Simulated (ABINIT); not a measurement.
# Quasiparticle gap of MgO (P6_3/mmc) in ABINIT, part 2 of 3

How does a plane-wave GW calculation on MgO (P6_3/mmc) run from the first input to the gap?

ABINIT 10.8.3; LDA and many-body steps on it, plane waves. Known limits of the many-body steps: not at the basis limit; coarse k mesh.

So far. Step 2 (Ground state): The gap is direct, at Γ.

### Step 3. Bands along the symmetry lines

Level of this step: DFT, LDA, plane waves, norm-conserving pseudopotentials (ABINIT).

Levels along a band path, at the cheap level, show where the edges lie and whether the meshes to come will hold them.

Input file run.abi:

```
acell 3*1.0 Angstrom
rprim 
  3.486377862706 0.000000000024 0.000000000000
  -1.743188931373 3.019291796283 0.000000000000
  0.000000000000 0.000000000000 4.178041220000
ntypat 2
znucl 12 8
natom 4
typat 1 1 2 2
xred 
  0.666666666667 0.333333333333 0.750000000000
  0.333333333333 0.666666666667 0.250000000000
  0.666666666667 0.333333333333 0.250000000000
  0.333333333333 0.666666666667 0.750000000000
pp_dirpath "pseudos"
pseudos "Mg.upf, O.upf"
ecut 38
iscf -2
irdden 1
kptopt 0
nkpt 75
kpt 
  0.00000000 0.00000000 0.00000000
  0.06250000 0.00000000 0.00000000
  0.12500000 0.00000000 0.00000000
  0.18750000 0.00000000 0.00000000
  0.25000000 0.00000000 0.00000000
  0.31250000 0.00000000 0.00000000
  0.37500000 0.00000000 0.00000000
  0.43750000 0.00000000 0.00000000
  0.50000000 0.00000000 0.00000000
  0.47916667 0.04166667 0.00000000
  0.45833333 0.08333333 0.00000000
  0.43750000 0.12500000 0.00000000
  0.41666666 0.16666666 0.00000000
  0.39583333 0.20833333 0.00000000
  0.37500000 0.25000000 0.00000000
  0.35416666 0.29166666 0.00000000
  0.33333333 0.33333333 0.00000000
  0.29166666 0.29166666 0.00000000
  0.25000000 0.25000000 0.00000000
  0.20833333 0.20833333 0.00000000
  0.16666666 0.16666666 0.00000000
  0.12500000 0.12500000 0.00000000
  0.08333333 0.08333333 0.00000000
  0.04166667 0.04166667 0.00000000
  0.00000000 0.00000000 0.00000000
  0.00000000 0.00000000 0.06250000
  0.00000000 0.00000000 0.12500000
  0.00000000 0.00000000 0.18750000
  0.00000000 0.00000000 0.25000000
  0.00000000 0.00000000 0.31250000
  0.00000000 0.00000000 0.37500000
  0.00000000 0.00000000 0.43750000
  0.00000000 0.00000000 0.50000000
  0.06250000 0.00000000 0.50000000
  0.12500000 0.00000000 0.50000000
  0.18750000 0.00000000 0.50000000
  0.25000000 0.00000000 0.50000000
  0.31250000 0.00000000 0.50000000
  0.37500000 0.00000000 0.50000000
  0.43750000 0.00000000 0.50000000
  0.50000000 0.00000000 0.50000000
  0.47916667 0.04166667 0.50000000
  0.45833333 0.08333333 0.50000000
  0.43750000 0.12500000 0.50000000
  0.41666666 0.16666666 0.50000000
  0.39583333 0.20833333 0.50000000
  0.37500000 0.25000000 0.50000000
  0.35416666 0.29166666 0.50000000
  0.33333333 0.33333333 0.50000000
  0.29166666 0.29166666 0.50000000
  0.25000000 0.25000000 0.50000000
  0.20833333 0.20833333 0.50000000
  0.16666666 0.16666666 0.50000000
  0.12500000 0.12500000 0.50000000
  0.08333333 0.08333333 0.50000000
  0.04166667 0.04166667 0.50000000
  0.00000000 0.00000000 0.50000000
  0.50000000 0.00000000 0.50000000
  0.50000000 0.00000000 0.43750000
  0.50000000 0.00000000 0.37500000
  0.50000000 0.00000000 0.31250000
  0.50000000 0.00000000 0.25000000
  0.50000000 0.00000000 0.18750000
  0.50000000 0.00000000 0.12500000
  0.50000000 0.00000000 0.06250000
  0.50000000 -0.00000000 0.00000000
  0.33333333 0.33333333 0.50000000
  0.33333333 0.33333333 0.43750000
  0.33333333 0.33333333 0.37500000
  0.33333333 0.33333333 0.31250000
  0.33333333 0.33333333 0.25000000
  0.33333333 0.33333333 0.18750000
  0.33333333 0.33333333 0.12500000
  0.33333333 0.33333333 0.06250000
  0.33333333 0.33333333 0.00000000
istwfk *1
nband 23
nbdbuf 2
tolwfr 1e-08
nstep 40
prtwf 0
prtvol 0
indata_prefix "in"
outdata_prefix "out"
tmpdata_prefix "tmp"
```

Started as:

```
OMP_NUM_THREADS=1 mpirun -n 4 abinit run.abi > log
```

Numbers of over 12 decimals in the logs are rounded to 6 here.

The program printed:

```text
.Version 10.8.3 of ABINIT. v10.8.2 released Aug 2026.

 Symmetries : space group P6_3/m m c (#194); Bravais hP (primitive hexag.)
[... echo of the input left out ...]
== DATASET  1 ==================================================================
-   mpi_nproc: 4, omp_nthreads: 1 (-1 if OMP is not activated)

--- !DatasetInfo
iteration_state: {dtset: 1, }
dimensions: {natom: 4, nkpt: 75, mband: 23, nsppol: 1, nspinor: 1, nspden: 1, mpw: 3346, }
cutoff_energies: {ecut:  38.0, pawecutdg:  -1.0, }
electrons: {nelect:   3.20000000E+01, charge:   0.00000000E+00, occopt:   1.00000000E+00, tsmear:   1.00000000E-02, }

 Real(R)+Recip(G) space primitive vectors, cartesian coordinates (Bohr,Bohr^-1):
 R(1)=  6.5882993  0.0000000  0.0000000  G(1)=  0.1517842  0.0876327  0.0000000
 R(2)= -3.2941497  5.7056346  0.0000000  G(2)=  0.0000000  0.1752653  0.0000000
 R(3)=  0.0000000  0.0000000  7.8953536  G(3)=  0.0000000  0.0000000  0.1266568
 Unit cell volume ucvol=  2.9678973E+02 bohr^3
 Angles (23,13,12)=  9.00000000E+01  9.00000000E+01  1.20000000E+02 degrees

 getcut: wavevector=  0.0000  0.0000  0.0000  ngfft=  40  40  45
         ecut(hartree)=     38.000   => boxcut(ratio)=   2.00828

--- Pseudopotential description ------------------------------------------------
- Mg Generated using ONCVPSP code by D. R. Hamann
- 12.00000  10.00000  180309                  znucl, zion, pspdat
12 -1012 1 -1 1510                            pspcod,pspxc,lmax,lloc,mmax
     nproj     2     2     0
  pspatm : epsatm=    9.23542517
         --- l  ekb(1:nproj) -->
             0    2.239033   -0.828749
             1   -6.545315   -2.523783
 pspatm: atomic psp has been read  and splines computed

- O Generated using ONCVPSP code by D. R. Hamann
-  8.00000   6.00000  201201                  znucl, zion, pspdat
12 -1012 2 -1 926                             pspcod,pspxc,lmax,lloc,mmax
     nproj     2     2     1
  pspatm : epsatm=    6.27558587
         --- l  ekb(1:nproj) -->
             0    6.026028    0.816167
[...]
2   -1.033686
 pspatm: atomic psp has been read  and splines computed

--------------------------------------------------------------------------------

================================================================================
 prteigrs : about to open file out_EIG
 Non-SCF case, kpt    1 (  0.00000  0.00000  0.00000), residuals and eigenvalues=
  2.67E-09  2.63E-09  2.01E-09  2.57E-09  8.29E-09  3.53E-09  6.70E-09  5.59E-09
  8.53E-09  6.82E-09  2.43E-09  1.40E-09  2.44E-09  3.65E-09  5.98E-09  4.47E-09
  4.26E-09  5.24E-09  9.12E-09  3.67E-09  5.46E-09  1.48E-05  4.55E-05
 -2.5197E+00 -2.5192E+00 -1.3246E+00 -1.3239E+00 -1.3239E+00 -1.3228E+00
 -1.3228E+00 -1.3217E+00 -5.0254E-01 -4.4847E-01 -2.7259E-02  4.3499E-02
  4.3499E-02  7.8007E-02  7.8007E-02  1.0731E-01  2.3102E-01  4.4784E-01
[...]
4.9902E-01  4.9902E-01  6.0155E-01  6.1778E-01  6.1778E-01
 Non-SCF case, kpt   75 (  0.33333  0.33333  0.00000), residuals and eigenvalues=
[...]
-1.3231E+00 -1.3229E+00 -4.6504E-01 -4.6504E-01 -2.7341E-02  2.6307E-02
  2.6307E-02  4.0203E-02  4.0203E-02  7.4633E-02  3.7030E-01  4.3417E-01
  4.9881E-01  4.9881E-01  5.9862E-01  6.2130E-01  6.2133E-01

--- !ResultsGS
iteration_state: {dtset: 1, }
comment   : Summary of ground state results
lattice_vectors:
- [  6.5882993,   0.0000000,   0.0000000, ]
- [ -3.2941497,   5.7056346,   0.0000000, ]
- [  0.0000000,   0.0000000,   7.8953536, ]
lattice_lengths: [   6.58830,    6.58830,    7.89535, ]
lattice_angles: [ 90.000,  90.000, 120.000, ] # degrees, (23, 13, 12)
lattice_volume:   2.9678973E+02
convergence: {deltae:  0.000E+00, res2:  0.000E+00, residm:  9.948E-09, diffor:  0.000E+00, }
etotal    :  -1.51822494E+02
entropy   :   0.00000000E+00
fermie    :   1.07305311E-01
cartesian_stress_tensor: null
pressure_GPa: null
xred      :
- [  6.6667E-01,   3.3333E-01,   7.5000E-01, Mg]
- [  3.3333E-01,   6.6667E-01,   2.5000E-01, Mg]
- [  6.6667E-01,   3.3333E-01,   2.5000E-01,  O]
- [  3.3333E-01,   6.6667E-01,   7.5000E-01,  O]
cartesian_forces: null
force_length_stats: {min: null, max: null, mean: null, }

 Integrated electronic density in atomic spheres:
 ------------------------------------------------
 Atom  Sphere_radius  Integrated_density
[...]
================================================================================

 ----iterations are completed or convergence reached----

 Mean square residual over all n,k,spin=   42.923E-10; max=  99.479E-10
 reduced coordinates (array xred) for    4 atoms
[...]
0.666666666667      0.333333333333      0.250000000000
       0.333333333333      0.666666666667      0.750000000000

 cartesian coordinates (angstrom) at end:
    1      1.743189     1.006431     3.133531
    2     -1.333e-11     2.012861     1.044510
    3      1.743189     1.006431     1.044510
    4     -1.333e-11     2.012861     3.133531
 length scales=  1.889726125908  1.889726125908  1.889726125908 bohr
              =  1.000000000000  1.000000000000  1.000000000000 angstroms
 prteigrs : about to open file out_EIG
 Eigenvalues (hartree) for nkpt=  75  k points:
 kpt#   1, nband= 23, wtk=  1.00000, kpt=  0.0000  0.0000  0.0000 (reduced coord)
[...]
kpt#   2, nband= 23, wtk=  1.00000, kpt=  0.0625  0.0000  0.0000 (reduced coord)
[...]
kpt#   3, nband= 23, wtk=  1.00000, kpt=  0.1250  0.0000  0.0000 (reduced coord)
[...]
kpt#  74, nband= 23, wtk=  1.00000, kpt=  0.3333  0.3333  0.0625 (reduced coord)
[...]
0.37086    0.43366    0.49902    0.49902    0.60155    0.61778    0.61778
 kpt#  75, nband= 23, wtk=  1.00000, kpt=  0.3333  0.3333  0.0000 (reduced coord)
  -2.51941   -2.51941   -1.32446   -1.32387   -1.32387   -1.32307   -1.32307   -1.32286
  -0.46504   -0.46504   -0.02734    0.02631    0.02631    0.04020    0.04020    0.07463
   0.37030    0.43417    0.49881    0.49881    0.59862    0.62130    0.62133

== END DATASET(S) ==============================================================
================================================================================

 -outvars: echo values of variables after computation  --------
            nband          23
             nkpt          75
          spgroup         194
 [... the other variables as echoed above ...]

 Calculation completed.
```

The job ended after 23 s (4 MPI ranks of Arm Neoverse V1, shared host; peak memory 0.33 GiB).

Numbers from this step:

```
gap                        : 3.366 eV
k of the valence top       : 0, 0, 0
k of the conduction bottom : 0, 0, 0
least direct gap           : 3.366 eV
```

The gap is 3.366 eV, as in the run before at this level.

Electronic bands along the path, in eV, zero at the top of the highest filled band:

```csv
point,band 13,band 14,band 15,band 16,band 17,band 18,band 19,band 20
Γ,-1.74,-0.80,-0.80,0.00,3.37,9.27,12.07,12.31
M,-2.35,-1.98,-1.31,-0.52,6.85,8.95,9.73,11.87
K,-2.20,-1.83,-1.83,-0.89,7.16,8.89,10.65,10.65
Γ,-1.74,-0.80,-0.80,0.00,3.37,9.27,12.07,12.31
A,-1.29,-1.29,-1.29,-1.29,6.36,6.36,12.67,12.67
L,-1.54,-1.54,-0.82,-0.82,7.18,7.18,11.78,11.78
H,-2.50,-2.50,-0.37,-0.37,8.01,8.01,10.72,10.72
A,-1.29,-1.29,-1.29,-1.29,6.36,6.36,12.67,12.67
jump to L,-1.54,-1.54,-0.82,-0.82,7.18,7.18,11.78,11.78
M,-2.35,-1.98,-1.31,-0.52,6.85,8.95,9.73,11.87
jump to H,-2.50,-2.50,-0.37,-0.37,8.01,8.01,10.72,10.72
K,-2.20,-1.83,-1.83,-0.89,7.16,8.89,10.65,10.65
```

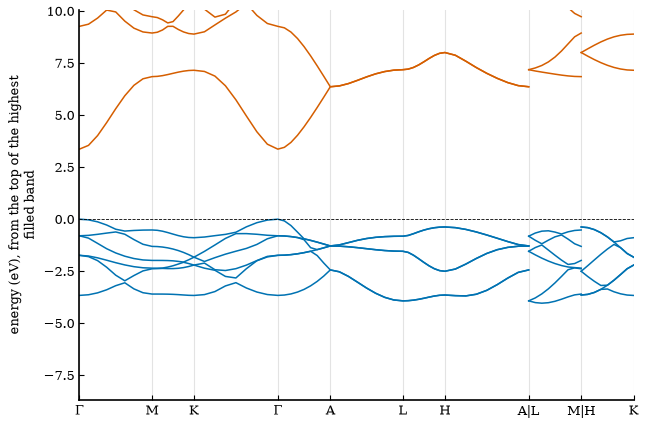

Electronic bands along the path; lines of filled and empty bands in two colours.

### Step 4. Empty states on the mesh, 3×3×4 mesh, 49 bands

The sums over transitions need many empty states on a uniform mesh; this step solves for them.

Input file run.abi:

```
acell 3*1.0 Angstrom
rprim 
  3.486377862706 0.000000000024 0.000000000000
  -1.743188931373 3.019291796283 0.000000000000
  0.000000000000 0.000000000000 4.178041220000
ntypat 2
znucl 12 8
natom 4
typat 1 1 2 2
xred 
  0.666666666667 0.333333333333 0.750000000000
  0.333333333333 0.666666666667 0.250000000000
  0.666666666667 0.333333333333 0.250000000000
  0.333333333333 0.666666666667 0.750000000000
pp_dirpath "pseudos"
pseudos "Mg.upf, O.upf"
ecut 38
ngkpt 3 3 4
nshiftk 1
shiftk 0 0 0
kptopt 1
chksymbreak 0
iscf -2
irdden 1
istwfk *1
nband 49
nbdbuf 4
tolwfr 1e-09
nstep 60
prtvol 0
indata_prefix "in"
outdata_prefix "out"
tmpdata_prefix "tmp"
```

The program printed:

```text
.Version 10.8.3 of ABINIT. v10.8.2 released Aug 2026.

 Symmetries : space group P6_3/m m c (#194); Bravais hP (primitive hexag.)
[... echo of the input left out ...]
== DATASET  1 ==================================================================
-   mpi_nproc: 4, omp_nthreads: 1 (-1 if OMP is not activated)

--- !DatasetInfo
iteration_state: {dtset: 1, }
dimensions: {natom: 4, nkpt: 9, mband: 49, nsppol: 1, nspinor: 1, nspden: 1, mpw: 3333, }
cutoff_energies: {ecut:  38.0, pawecutdg:  -1.0, }
electrons: {nelect:   3.20000000E+01, charge:   0.00000000E+00, occopt:   1.00000000E+00, tsmear:   1.00000000E-02, }

 Real(R)+Recip(G) space primitive vectors, cartesian coordinates (Bohr,Bohr^-1):
 R(1)=  6.5882993  0.0000000  0.0000000  G(1)=  0.1517842  0.0876327  0.0000000
 R(2)= -3.2941497  5.7056346  0.0000000  G(2)=  0.0000000  0.1752653  0.0000000
 R(3)=  0.0000000  0.0000000  7.8953536  G(3)=  0.0000000  0.0000000  0.1266568
 Unit cell volume ucvol=  2.9678973E+02 bohr^3
 Angles (23,13,12)=  9.00000000E+01  9.00000000E+01  1.20000000E+02 degrees

 getcut: wavevector=  0.0000  0.0000  0.0000  ngfft=  40  40  45
         ecut(hartree)=     38.000   => boxcut(ratio)=   2.00828

--- Pseudopotential description ------------------------------------------------
- Mg Generated using ONCVPSP code by D. R. Hamann
- 12.00000  10.00000  180309                  znucl, zion, pspdat
12 -1012 1 -1 1510                            pspcod,pspxc,lmax,lloc,mmax
     nproj     2     2     0
  pspatm : epsatm=    9.23542517
         --- l  ekb(1:nproj) -->
             0    2.239033   -0.828749
             1   -6.545315   -2.523783
 pspatm: atomic psp has been read  and splines computed

- O Generated using ONCVPSP code by D. R. Hamann
-  8.00000   6.00000  201201                  znucl, zion, pspdat
12 -1012 2 -1 926                             pspcod,pspxc,lmax,lloc,mmax
     nproj     2     2     1
  pspatm : epsatm=    6.27558587
         --- l  ekb(1:nproj) -->
             0    6.026028    0.816167
[...]
2   -1.033686
 pspatm: atomic psp has been read  and splines computed

--------------------------------------------------------------------------------

================================================================================
 prteigrs : about to open file out_EIG
 Non-SCF case, kpt    1 (  0.00000  0.00000  0.00000), residuals and eigenvalues=
  6.52E-10  3.45E-10  6.67E-10  1.89E-10  3.43E-10  6.28E-10  8.54E-10  7.54E-11
  7.19E-11  7.38E-11  5.65E-11  6.16E-11  5.81E-10  1.32E-10  3.47E-10  6.83E-11
  2.52E-10  4.29E-10  1.30E-10  1.39E-10  2.01E-10  1.43E-10  5.11E-10  2.38E-10
[...]
2.74E-05
 -2.5197E+00 -2.5192E+00 -1.3246E+00 -1.3239E+00 -1.3239E+00 -1.3228E+00
 -1.3228E+00 -1.3217E+00 -5.0254E-01 -4.4847E-01 -2.7259E-02  4.3499E-02
  4.3499E-02  7.8007E-02  7.8007E-02  1.0731E-01  2.3102E-01  4.4784E-01
[...]
1.3288E+00  1.4621E+00  1.4621E+00  1.4768E+00  1.4801E+00  1.4801E+00
  1.6258E+00  1.6453E+00  1.6453E+00  1.6708E+00  1.6708E+00  1.6777E+00
  1.7177E+00
 prteigrs : prtvol=0 or 1, do not print more k-points.

--- !ResultsGS
iteration_state: {dtset: 1, }
comment   : Summary of ground state results
lattice_vectors:
- [  6.5882993,   0.0000000,   0.0000000, ]
- [ -3.2941497,   5.7056346,   0.0000000, ]
- [  0.0000000,   0.0000000,   7.8953536, ]
lattice_lengths: [   6.58830,    6.58830,    7.89535, ]
lattice_angles: [ 90.000,  90.000, 120.000, ] # degrees, (23, 13, 12)
lattice_volume:   2.9678973E+02
convergence: {deltae:  0.000E+00, res2:  0.000E+00, residm:  9.990E-10, diffor:  0.000E+00, }
etotal    :  -1.51822494E+02
entropy   :   0.00000000E+00
fermie    :   1.07305311E-01
cartesian_stress_tensor: null
pressure_GPa: null
xred      :
- [  6.6667E-01,   3.3333E-01,   7.5000E-01, Mg]
- [  3.3333E-01,   6.6667E-01,   2.5000E-01, Mg]
- [  6.6667E-01,   3.3333E-01,   2.5000E-01,  O]
- [  3.3333E-01,   6.6667E-01,   7.5000E-01,  O]
cartesian_forces: null
force_length_stats: {min: null, max: null, mean: null, }

 Integrated electronic density in atomic spheres:
 ------------------------------------------------
 Atom  Sphere_radius  Integrated_density
[...]
================================================================================

 ----iterations are completed or convergence reached----

 Mean square residual over all n,k,spin=   39.792E-11; max=  99.897E-11
 reduced coordinates (array xred) for    4 atoms
[...]
0.666666666667      0.333333333333      0.250000000000
       0.333333333333      0.666666666667      0.750000000000

 cartesian coordinates (angstrom) at end:
    1      1.743189     1.006431     3.133531
    2     -1.333e-11     2.012861     1.044510
    3      1.743189     1.006431     1.044510
    4     -1.333e-11     2.012861     3.133531
 length scales=  1.889726125908  1.889726125908  1.889726125908 bohr
              =  1.000000000000  1.000000000000  1.000000000000 angstroms
 prteigrs : about to open file out_EIG
 Eigenvalues (hartree) for nkpt=   9  k points:
 kpt#   1, nband= 49, wtk=  0.02778, kpt=  0.0000  0.0000  0.0000 (reduced coord)
[...]
1.02659    1.10891    1.12018    1.12018    1.32881    1.46208    1.46208    1.47682
   1.48008    1.48008    1.62583    1.64532    1.64532    1.67076    1.67076    1.67775
   1.71767
 prteigrs : prtvol=0 or 1, do not print more k-points.

== END DATASET(S) ==============================================================
================================================================================

 -outvars: echo values of variables after computation  --------
            nband          49
             nkpt           9
          spgroup         194
 [... the other variables as echoed above ...]

 Calculation completed.
```

It took 10 s on 4 MPI ranks; peak memory 0.27 GiB; 41 s of CPU time.

This step gave:

```
gap                                                           : 3.366 eV
k of the valence top                                          : 0, 0, 0
k of the conduction bottom                                    : 0, 0, 0
least direct gap                                              : 3.366 eV
k points computed                                             : 9
lowest point of the top converged band, above the valence top : 36.07 eV
```

On this mesh the gap is 3.366 eV.

(Continued in part 3 of 3.)

[Paths, hosts, dates, memory and timing lines, banners, echoed tables and standing remarks are left out of the program output.]

[Logs are printed without paths, hosts, clocks, repeated set-up lines and the standing remarks that a program may print on its own settings, such as how far it seeks lower states.]

[Runs of the session that timed out or met a known fault of the program may be left out.]

[Hosts, paths, dates, database ids (printed as entryN), source tags and the programs' standing remarks are cut or masked in the printed files.]

[G0W0 gaps are taken among the corrected bands and points alone; a level outside them can change the order at an edge.]

[Where the unnamed code stands beside ABINIT at settings called matched, ABINIT's density can come from a denser mesh and the files from another edition; pairs whose starting gaps differed by over 0.03 eV were left out, so agreement reads better than it is.]
